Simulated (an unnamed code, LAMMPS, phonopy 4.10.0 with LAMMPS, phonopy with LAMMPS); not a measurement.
# WS2 (Tungstenite): what fitted potentials make of the phonons, part 3 of 3

Aim: how well do published interatomic potentials give the phonons of WS2 (Tungstenite)?

unnamed code; DFT LDA, scalar-relativistic, plane waves, PAW (first level; the others are named where they enter).

So far, highest frequency (cm⁻¹): step 5 (linear response in the unnamed code, LDA) 441; step 8 (force constants by phonopy, LAMMPS modified Stillinger-Weber (dichalcogenides) …) 486.

The database entry behind the starting cell differs from later determinations by our own check (an axis about 1.4 % long against later determinations), so it need not match the best structure at ambient conditions.

## Step 10: Quasi-harmonic step, LAMMPS modified Stillinger-Weber (dichalcogenides) (own cell)

Level of this step: modified Stillinger-Weber (dichalcogenides) interatomic potential (LAMMPS).

Phonon frequencies change with the volume, most of them softening as the cell grows, which shifts the minimum of the free energy with temperature; eight volumes from 97 to 107.5 % of the relaxed one are tried.

qha.py reads:

```python
import os
import numpy as np
from ase.io import read, write
from ase.calculators.lammpslib import LAMMPSlib
import json
from ase import Atoms
from ase.constraints import FixSymmetry
from ase.filters import FrechetCellFilter
from ase.optimize import BFGS
from phonopy import Phonopy, PhonopyQHA
from phonopy.structure.atoms import PhonopyAtoms

def calculator(label):
    return LAMMPSlib(lmpcmds=['pair_style sw/mod maxdelcs 0.25 0.35', 'pair_coeff * * tmd.sw.mod W S'],
                     atom_types={'W': 1, 'S': 2}, lammps_header=['units metal', 'atom_style atomic', 'atom_modify map array sort 0 0'], log_file=label + '.lammps', keep_alive=True)

def forces_on(cells, stem):
    out = []
    for i, c in enumerate(cells):
        if c is None:
            out.append(np.zeros((natoms, 3)))
            continue
        atoms = Atoms(c.symbols, cell=c.cell, scaled_positions=c.scaled_positions, pbc=True)
        atoms.calc = calculator(stem)
        f = atoms.get_forces()
        out.append(f - f.mean(axis=0))
    return np.array(out)

S = [4, 4, 1]
start = read('POSCAR')
n, natoms = len(start), len(start) * 16
temperatures = np.arange(0, 1011, 10.0)
volumes, energies, F, entropy, cv, top = [], [], [], [], [], []
for x in [0.97, 0.985, 1.0, 1.015, 1.03, 1.045, 1.06, 1.075]:
    atoms = start.repeat(S)
    atoms.set_cell(atoms.cell * x ** (1 / 3), scale_atoms=True)
    atoms.calc = calculator('static')
    atoms.set_constraint(FixSymmetry(atoms, symprec=1e-3))
    BFGS(FrechetCellFilter(atoms, constant_volume=True), logfile=None).run(fmax=0.002, steps=60)
    energy = atoms.get_potential_energy()
    cell = atoms.cell[:] / np.array(S)[:, None]
    unit = PhonopyAtoms(symbols=start.get_chemical_symbols(), cell=cell, positions=atoms.positions[:n])
    ph = Phonopy(unit, supercell_matrix=S, primitive_matrix='P', symprec=1e-4)
    ph.generate_displacements(distance=0.02)
    ph.forces = forces_on(ph.supercells_with_displacements, 'disp')
    ph.produce_force_constants()
    ph.symmetrize_force_constants()
    ph.run_mesh([14, 14, 14])
    low, high = ph.mesh.frequencies.min(), ph.mesh.frequencies.max()
    print(f'V/V0 {x:.3f}  E {energy / 16:.6f} eV  lowest {low:.3f} THz  highest {high:.3f} THz', flush=True)
    if low < -0.05:
        continue
    ph.run_thermal_properties(temperatures=temperatures)
    d = ph.get_thermal_properties_dict()
    volumes.append(atoms.get_volume() / 16)
    energies.append(energy / 16)
    F.append(d['free_energy'])
    entropy.append(d['entropy'])
    cv.append(d['heat_capacity'])
    top.append(high)
if len(volumes) < 5:
    raise RuntimeError('too few stable volumes for a fit')
qha = PhonopyQHA(volumes=volumes, electronic_energies=energies, temperatures=temperatures, free_energy=np.array(F).T,
                 cv=np.array(cv).T, entropy=np.array(entropy).T, eos='vinet', t_max=1000)
print('static bulk modulus', round(qha.bulk_modulus * 160.2177, 2), 'GPa')
rows = list(zip(temperatures, qha.volume_temperature, qha.thermal_expansion, qha.bulk_modulus_temperature, qha.heat_capacity_P_numerical, qha.gruneisen_temperature))
for t, v, a, b, cp, g in rows[::10]:
    print(f'T {t:5.0f} K  V {v:9.4f} A^3  alpha_V {a * 1e6:8.3f} 1e-6/K  B {b:8.2f} GPa  Cp {cp:8.3f} J/K/mol  gamma {g:7.3f}')
json.dump(dict(rows=np.array(rows).tolist(), volumes=volumes, energies=energies, top=top, b0=qha.bulk_modulus * 160.2177), open('qha.json', 'w'))
```

POSCAR reads:

```
W  S 
 1.0000000000000000
     3.1282075711835535    0.0000000000000000    0.0000000000000000
    -1.5641037855917772    2.7091072249557744    0.0000000000000000
     0.0000000000000000    0.0000000000000000   12.1649783000000031
 W   S  
   2   4
Direct
  0.3333333333333333  0.6666666666666666  0.2500000000000000
  0.6666666666666666  0.3333333333333333  0.7500000000000001
  0.3333333333333333  0.6666666666666666  0.6214131000000002
  0.6666666666666666  0.3333333333333333  0.1214131000000000
  0.3333333333333333  0.6666666666666666  0.8785869000000001
  0.6666666666666666  0.3333333333333333  0.3785869000000000
```

Run with:

```
> python qha.py
```

The log of the run:

```text
V/V0 0.970  E -11.417577 eV  lowest 0.066 THz  highest 14.556 THz
V/V0 0.985  E -11.417577 eV  lowest 0.066 THz  highest 14.556 THz
V/V0 1.000  E -11.417577 eV  lowest 0.067 THz  highest 14.555 THz
V/V0 1.015  E -11.417577 eV  lowest 0.066 THz  highest 14.556 THz
V/V0 1.030  E -11.417577 eV  lowest 0.067 THz  highest 14.554 THz
V/V0 1.045  E -11.417577 eV  lowest 0.067 THz  highest 14.554 THz
V/V0 1.060  E -11.417577 eV  lowest 0.066 THz  highest 14.555 THz
V/V0 1.075  E -11.417577 eV  lowest 0.066 THz  highest 14.556 THz
static bulk modulus -0.0 GPa
T     0 K  V  107.4234 A^3  alpha_V    0.000 1e-6/K  B     0.00 GPa  Cp    0.000 J/K/mol  gamma   0.000
T   100 K  V  107.4758 A^3  alpha_V   70.706 1e-6/K  B     0.00 GPa  Cp   52.604 J/K/mol  gamma   0.000
T   200 K  V  106.3783 A^3  alpha_V  285.359 1e-6/K  B     0.00 GPa  Cp  104.202 J/K/mol  gamma   0.000
T   300 K  V   99.6648 A^3  alpha_V -792.174 1e-6/K  B     0.00 GPa  Cp  125.505 J/K/mol  gamma  -0.000
T   400 K  V  100.2418 A^3  alpha_V  308.749 1e-6/K  B     0.00 GPa  Cp  136.769 J/K/mol  gamma   0.000
T   500 K  V  101.1876 A^3  alpha_V -679.263 1e-6/K  B     0.07 GPa  Cp  135.951 J/K/mol  gamma  -0.020
T   600 K  V  102.7560 A^3  alpha_V 7261.638 1e-6/K  B     0.00 GPa  Cp  138.196 J/K/mol  gamma   0.000
T   700 K  V   98.5038 A^3  alpha_V -200.486 1e-6/K  B     0.00 GPa  Cp  145.261 J/K/mol  gamma  -0.000
T   800 K  V   98.8124 A^3  alpha_V 4605.781 1e-6/K  B     0.01 GPa  Cp  140.351 J/K/mol  gamma   0.013
T   900 K  V  105.5694 A^3  alpha_V -2856.239 1e-6/K  B    -0.00 GPa  Cp  124.978 J/K/mol  gamma   0.002
T  1000 K  V  116.8986 A^3  alpha_V -7239.516 1e-6/K  B    -0.02 GPa  Cp  179.082 J/K/mol  gamma   0.054
```

Volumes computed:

```tsv
volume (Å³/atom)	static energy less the lowest (meV/atom)	highest mode on the 14³ mesh (cm⁻¹)
16.67	0	485.5
16.92	0	485.5
17.18	0	485.5
17.44	0	485.5
17.7	0	485.5
17.96	0	485.5
18.21	0	485.5
18.47	0	485.5
```

The energy doesn't change with volume: this model has no binding along one direction, so there is no minimum to follow and no expansion is taken.

## Step 11: Atoms to rest in the given cell, LAMMPS modified Stillinger-Weber (dichalcogenides)

The cell is kept, and the atoms are brought to rest at this level, so that the force constants belong to its own geometry. 

relax.py reads:

```python
import os
import numpy as np
from ase.io import read, write
from ase.calculators.lammpslib import LAMMPSlib
from ase.constraints import FixSymmetry
from ase.optimize import BFGS

def calculator(label):
    return LAMMPSlib(lmpcmds=['pair_style sw/mod maxdelcs 0.25 0.35', 'pair_coeff * * tmd.sw.mod W S'],
                     atom_types={'W': 1, 'S': 2}, lammps_header=['units metal', 'atom_style atomic', 'atom_modify map array sort 0 0'], log_file=label + '.lammps', keep_alive=True)

atoms = read('POSCAR')
atoms.set_constraint(FixSymmetry(atoms, symprec=1e-3))
atoms.calc = calculator('relax')
opt = BFGS(atoms, trajectory='relax.traj')
if not opt.run(fmax=0.002, steps=80):
    raise RuntimeError('relaxation not converged')
print('cell', atoms.cell.cellpar().round(4), 'volume per atom', round(atoms.get_volume() / len(atoms), 4))
```

POSCAR reads:

```
W  S 
 1.0000000000000000
     3.1267922651885169    0.0000000000000000    0.0000000000000000
    -1.5633961325942585    2.7078815340099451    0.0000000000000000
     0.0000000000000000    0.0000000000000000   12.1613379138000006
 W   S  
   2   4
Direct
  0.3333333333333333  0.6666666666666665  0.2500000000000000
  0.6666666666666665  0.3333333333333333  0.7500000000000001
  0.3333333333333333  0.6666666666666665  0.6215548413000000
  0.6666666666666665  0.3333333333333333  0.1215548413000000
  0.3333333333333333  0.6666666666666665  0.8784451586999998
  0.6666666666666665  0.3333333333333333  0.3784451587000001
```

Run with:

```
> python relax.py
```

The log of the run:

```text
[clock times left out]
Step          Energy          fmax
BFGS:    0      -11.417299        0.055531
BFGS:    1      -11.417444        0.035462
BFGS:    2      -11.417544        0.000152
cell [  3.1268   3.1268  12.1613  90.      90.     120.    ] volume per atom 17.1616
```

No atom moved by 0.005 Å in the relaxation.

Numbers from this step:

```
volume per atom : 17.16 Å³
```

The free energy falls by 0.0 meV an atom, and the optimiser's largest gradient ends at 1.5e-4 eV/Å.

## Step 12: Displaced cells, LAMMPS modified Stillinger-Weber (dichalcogenides)

forces.py reads:

```python
import os
import numpy as np
from ase.io import read, write
from ase.calculators.lammpslib import LAMMPSlib
from glob import glob

def calculator(label):
    return LAMMPSlib(lmpcmds=['pair_style sw/mod maxdelcs 0.25 0.35', 'pair_coeff * * tmd.sw.mod W S'],
                     atom_types={'W': 1, 'S': 2}, lammps_header=['units metal', 'atom_style atomic', 'atom_modify map array sort 0 0'], log_file=label + '.lammps', keep_alive=True)

forces = []
for name in sorted(glob('POSCAR-*')):
    atoms = read(name, format='vasp')
    atoms.calc = calculator(name.replace('POSCAR', 'disp'))
    forces.append(atoms.get_forces())
    print(name, 'energy', round(atoms.get_potential_energy(), 6), 'eV  largest force', round(float(abs(forces[-1]).max()), 5), 'eV/A', flush=True)
np.save('forces.npy', np.array(forces))
```

POSCAR reads:

```
W  S 
 1.0000000000000000
     3.1267922629586082    0.0000000000000000    0.0000000000000000
    -1.5633961064793047    2.7078815465125441    0.0000000000000000
     0.0000000000000000    0.0000000000000000   12.1613378999999977
 W   S  
   2   4
Direct
  0.3333333333333333  0.6666666666666666  0.2500000000000000
  0.6666666666666665  0.3333333333333333  0.7499999999999999
  0.3333333333333333  0.6666666666666666  0.6213743000000000
  0.6666666666666665  0.3333333333333333  0.1213743000000000
  0.3333333333333333  0.6666666666666666  0.8786256999999998
  0.6666666666666665  0.3333333333333333  0.3786257000000000
```

displace.py reads:

```python
import phonopy
from phonopy.interface.calculator import read_crystal_structure, write_supercells_with_displacements

cell, info = read_crystal_structure('POSCAR', interface_mode='vasp')
ph = phonopy.Phonopy(cell, supercell_matrix=[4, 4, 1], primitive_matrix='P')
ph.generate_displacements(distance=0.02)
write_supercells_with_displacements('vasp', ph.supercell, ph.supercells_with_displacements)
ph.save('phonopy_disp.yaml')
print(len(ph.supercells_with_displacements), 'displaced supercells of', len(ph.supercell), 'atoms')
```

Run with:

```
> python displace.py
> python forces.py
```

The log of the run:

```text
POSCAR-001 energy -182.674573 eV  largest force 0.51431 eV/A
POSCAR-002 energy -182.677474 eV  largest force 0.29038 eV/A
POSCAR-003 energy -182.677548 eV  largest force 0.27827 eV/A
```

The largest force components lie between 0.28 and 0.51 eV/Å.

## Step 13: From forces to phonons, LAMMPS modified Stillinger-Weber (dichalcogenides)

phonons.py reads:

```python
import numpy as np
import phonopy

ph = phonopy.load('phonopy_disp.yaml', produce_fc=False, is_nac=False)
f = np.load('forces.npy')
ph.forces = f - f.mean(axis=1, keepdims=True)
ph.produce_force_constants()
ph.symmetrize_force_constants()
ph.run_mesh([4, 4, 1], is_gamma_center=True)
for q, w, x in zip(ph.mesh.qpoints, ph.mesh.weights, ph.mesh.frequencies):
    print('q', np.round(q, 4), 'weight', w, 'THz', np.round(x, 3))
ph.run_mesh([15, 15, 15], is_gamma_center=True)
ph.run_thermal_properties(temperatures=[100, 300], cutoff_frequency=0.05)
for t, F, S, C in zip(*ph.thermal_properties.thermal_properties):
    print(f'T {t:.0f} K  F {F:.3f} kJ/mol  S {S:.3f} J/K/mol  Cv {C:.3f} J/K/mol')
```

Run with:

```
> python phonons.py
```

The log of the run:

```text
q [0. 0. 0.] weight 1 THz [-0.0000e+00 -0.0000e+00 -0.0000e+00  0.0000e+00  0.0000e+00  1.0000e-03
  8.3020e+00  8.3020e+00  8.3020e+00  8.3020e+00  1.0501e+01  1.0501e+01
  1.0501e+01  1.0501e+01  1.3837e+01  1.3837e+01  1.4580e+01  1.4580e+01]
q [0.25 0.   0.  ] weight 6 THz [ 2.514  2.514  2.746  2.746  4.289  4.289  8.451  8.451  9.602  9.602
 10.296 10.296 10.357 10.357 13.501 13.501 13.576 13.576]
q [-0.5  0.   0. ] weight 3 THz [ 3.984  3.984  5.245  5.245  5.95   5.95   8.598  8.598 10.047 10.047
 10.201 10.201 10.619 10.619 12.187 12.187 13.039 13.039]
q [0.25 0.25 0.  ] weight 6 THz [ 4.685  4.685  4.732  4.732  5.471  5.471  9.112  9.112  9.741  9.741
 10.281 10.281 10.803 10.803 11.972 11.972 13.08  13.08 ]
T 100 K  F 29.660 kJ/mol  S 33.084 J/K/mol  Cv 52.396 J/K/mol
T 300 K  F 12.449 kJ/mol  S 134.322 J/K/mol  Cv 125.580 J/K/mol
```

Numbers from this step:

| Quantity | Value |
| --- | --- |
| logarithmic mean frequency | 250.7 cm⁻¹ |
| lowest frequency on the path | -0.01212 cm⁻¹ |
| lowest optical zone-centre mode | -0.01 cm⁻¹ |
| lowest mode on the q mesh (acoustic ones at the zone centre apart) | -0.01 cm⁻¹ |
| zero-point energy per atom | 53.36 meV |
| vibrational entropy at 300 K | 22.55 J/(mol atoms K) |

No LO-TO term; unit eigenvectors of the mass-weighted matrix. The modes at Γ (shares of kinetic energy by element, %):

```tsv
mode	frequency (cm⁻¹)	W %	S %
1	0.0	74	26
2	0.0	74	26
3	0.0	74	26
4	0.0	74	26
5	0.0	74	26
6	0.0	74	26
7	276.9	0	100
8	276.9	0	100
9	276.9	0	100
10	276.9	0	100
11	350.3	26	74
12	350.3	26	74
13	350.3	26	74
14	350.3	26	74
15	461.6	0	100
16	461.6	0	100
17	486.3	26	74
18	486.3	26	74
```

Frequencies (cm⁻¹) at each irreducible wavevector; negative means imaginary. Frequencies by wavevector:

```tsv
q (fractions)	star	mode 1	mode 2	mode 3	mode 4	mode 16	mode 17	mode 18
0 0 0	1	-0.01	0	0	0	461.6	486.3	486.3
0.25 0 0	6	83.84	83.84	91.6	91.6	450.3	452.9	452.9
-0.5 0 0	3	132.9	132.9	174.9	174.9	406.5	434.9	434.9
0.25 0.25 0	6	156.3	156.3	157.8	157.8	399.4	436.3	436.3
```

Phonopy, no LO-TO term. The phonon branches at the labelled points (cm⁻¹):

```tsv
point	branch 1	branch 2	branch 3	branch 4	branch 15	branch 16	branch 17	branch 18
Γ	0	0	0	0	462	462	486	486
M	133	133	175	175	406	406	435	435
K	172	172	176	176	379	379	430	430
Γ	0	0	0	0	462	462	486	486
A	0	0	0	0	462	462	486	486
L	133	133	175	175	406	406	435	435
H	172	172	176	176	379	379	430	430
A	0	0	0	0	462	462	486	486
jump to L	133	133	175	175	406	406	435	435
M	133	133	175	175	406	406	435	435
jump to H	172	172	176	176	379	379	430	430
K	172	172	176	176	379	379	430	430
```

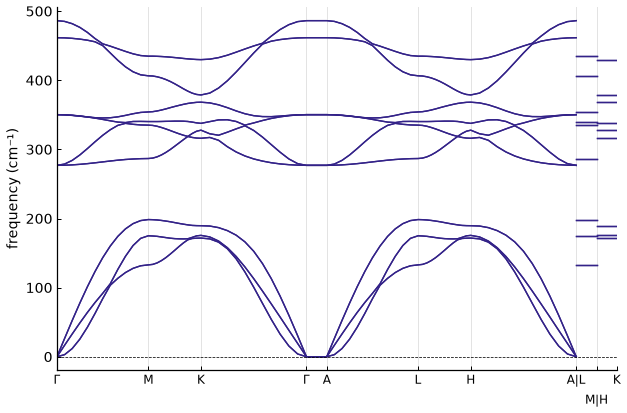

Phonon branches along the path.

The phonon density of states has structure finer than the step of the table below, so its rows give means over 50 cm⁻¹, whole bins alone (the curve runs from -10 to 511 cm⁻¹). Peaks (cm⁻¹: height): S 284.9: 0.0977, 340.5: 0.181, 435.6: 0.0940; W 137.4: 0.0455, 170.2: 0.0657, 189.8: 0.0575, 347.1: 0.0278.

Phonopy on the run's constants, 21x21x5 mesh, Gaussian sigma 3.7 cm-1. Phonon density of states against wavenumber; means over each step; values in 1/cm⁻¹/cell:

```tsv
wavenumber (cm⁻¹)	S	W
50	0.00330	0.00904
100	0.00616	0.0203
150	0.00977	0.0449
200	0.00159	0.0220
250	0.00137	6.6e-7
300	0.0536	0.00221
350	0.0906	0.0122
400	0.0204	0.00264
450	0.0504	0.00389
```

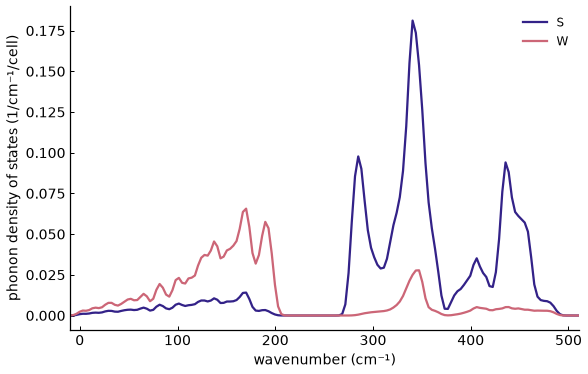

Phonon density of states against wavenumber.

Harmonic thermodynamic functions per atom, summed by phonopy over a mesh off the zone centre; melting is ignored. Thermodynamic functions:

```tsv
T (K)	F_vib (meV/atom)	S (J/mol-atom/K)	C_V (J/mol-atom/K)
0	53.36	0	0
50	53.01	1.79	3.103
100	51.14	5.639	8.77
200	40.57	14.72	17.36
300	21.1	22.55	20.97
400	-5.64	28.83	22.56
500	-38.26	33.96	23.37
600	-75.75	38.27	23.83
700	-117.4	41.96	24.12
800	-162.6	45.2	24.31
900	-210.9	48.07	24.44
1000	-262.1	50.65	24.53
```

The highest mode goes from 441 cm⁻¹ in the first level to 486 cm⁻¹ in the same cell, which was relaxed with LDA and not with modified Stillinger-Weber (dichalcogenides). More than three modes vanish at Γ: this model has no forces between some parts of the cell, so their spacing is that of the start.

## Step 14: Side by side: unnamed-code LDA and LAMMPS modified Stillinger-Weber (dichalcogenides)

Modes are paired by rank here, not by symmetry.

Worked out from the results:

```
root-mean-square difference : 25.26 cm⁻¹
largest difference          : 51.64 cm⁻¹
```

The 12 of 69 modes that differ most. Frequencies side by side:

```tsv
q (reciprocal lattice)	mode	unnamed-code LDA (cm⁻¹)	LAMMPS modified Stillinger-Weber (dichalcogenides) (cm⁻¹)
0 0 0	6	43.56	0.02
0 0 0	15	418.9	461.6
0 0 0	16	422.8	461.6
0 0 0	17	437.8	486.3
0 0 0	18	441.4	486.3
0 0.25 0	15	398.7	450.3
0 0.25 0	16	401	450.3
0 0.25 0	17	412.4	452.9
0 0.25 0	18	416.4	452.9
0 -0.5 0	7	322.3	286.8
0 -0.5 0	8	325.1	286.8
0.25 0.25 0	8	339.3	303.9
```

Lines: unnamed-code LDA. Phonon branches along the path, in cm⁻¹:

```tsv
point	branch 1	branch 2	branch 3	branch 4	branch 15	branch 16	branch 17	branch 18
Γ	0	0	0	28	419	423	438	441
M	131	134	141	147	373	375	410	410
K	148	148	151	151	362	365	399	399
Γ	0	0	0	28	419	423	438	441
A	20	20	20	20	421	421	440	440
L	132	132	144	144	374	374	410	410
H	147	147	152	152	364	364	399	399
A	20	20	20	20	421	421	440	440
L	132	132	144	144	374	374	410	410
M	131	134	141	147	373	375	410	410
H	147	147	152	152	364	364	399	399
K	148	148	151	151	362	365	399	399
```

The same for LAMMPS modified Stillinger-Weber (dichalcogenides):

(Unchanged from step 13.)

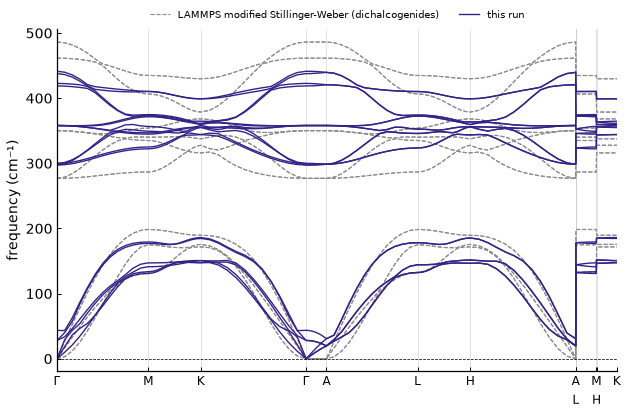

Phonon branches along the path; dashed: LAMMPS modified Stillinger-Weber (dichalcogenides).

Differences on the mesh leave out the acoustic modes at Γ and count each listed wavevector once.

The largest difference on the solved modes is 51.6 cm⁻¹, 12 % of the first level's highest frequency, between 399 and 450 cm⁻¹ as paired by rank.

## Step 15: All levels side by side

Results are set side by side.

No LO-TO term in any row. Ladder, by row:

```tsv
level	volume (Å³/atom)	highest (cm⁻¹)	mean of the real modes (cm⁻¹)	deepest imaginary point, path included (cm⁻¹; 0: none)	zero-point energy (eV/cell)	CPU time (s)	supercell
unnamed-code LDA	17.16	441.4	284.9	0	0.3178	687.1	4x4x1
LAMMPS modified Stillinger-Weber (dichalcogenides) (own cell)	17.18	486.3	287	0	0.32	-	4x4x1
LAMMPS modified Stillinger-Weber (dichalcogenides)	17.16	486.3	287	0	0.3201	-	4x4x1
```

The highest mode spans 441.4 to 486.3 cm⁻¹ over the rows.

## Step 16: Summary of results

| Property | Result |
| --- | --- |
| space group after relaxation | P6_3/mmc |
| volume per atom | 17.2 Å³ |
| gap on the k-mesh | 0.957 eV |
| highest optical zone-centre mode (no LO-TO term) (first level) | 441.4 cm⁻¹ |
| lowest mode on the q mesh (acoustic ones at the zone centre apart) (first level) | 28.1 cm⁻¹ |
| zero-point energy per atom (first level) | 53.0 meV |
| heat capacity at 300 K (first level) | 21.0 J/(mol atoms K) |
| highest frequency, unnamed-code LDA | 441.4 cm⁻¹ |
| highest frequency, LAMMPS modified Stillinger-Weber (dichalcogenides) (own cell) | 486.3 cm⁻¹ |
| highest frequency, LAMMPS modified Stillinger-Weber (dichalcogenides) | 486.3 cm⁻¹ |

In the first level's cell, LAMMPS modified Stillinger-Weber (dichalcogenides) misses unnamed-code LDA by 5.7 % of its highest frequency (root mean square). Each in its own relaxed cell, LAMMPS modified Stillinger-Weber (dichalcogenides) misses unnamed-code LDA by 5.7 % of its highest frequency (root mean square). With unnamed-code LDA, WS2 (Tungstenite) is stable on the wavevectors solved, and its spectrum reaches 441 cm⁻¹, short of the longitudinal optical modes, which need the LO-TO term. Imaginary modes count as negative numbers here; near zero a small change of the force constants moves a frequency far, so these shares overstate differences in soft modes and another measure could rank the levels otherwise. Where modes are paired by rank, a crossing of modes can hide larger changes than these shares show. No LO-TO term was added to the displaced-cell results, so polar modes near Γ lack their splitting. Fitted and semiempirical models are trusted only near the systems that they were fitted to. Spin-orbit coupling is left out, which can matter for the heavy elements here.

[Host names and launcher messages were left out of these logs when they were recorded.]

[Logs are printed without paths, hosts, clocks, repeated set-up lines and the standing remarks that a program may print on its own settings, such as how far it seeks lower states.]

[Hosts, paths, dates, database ids (printed as entryN), source tags and the programs' standing remarks are cut or masked in the printed files.]
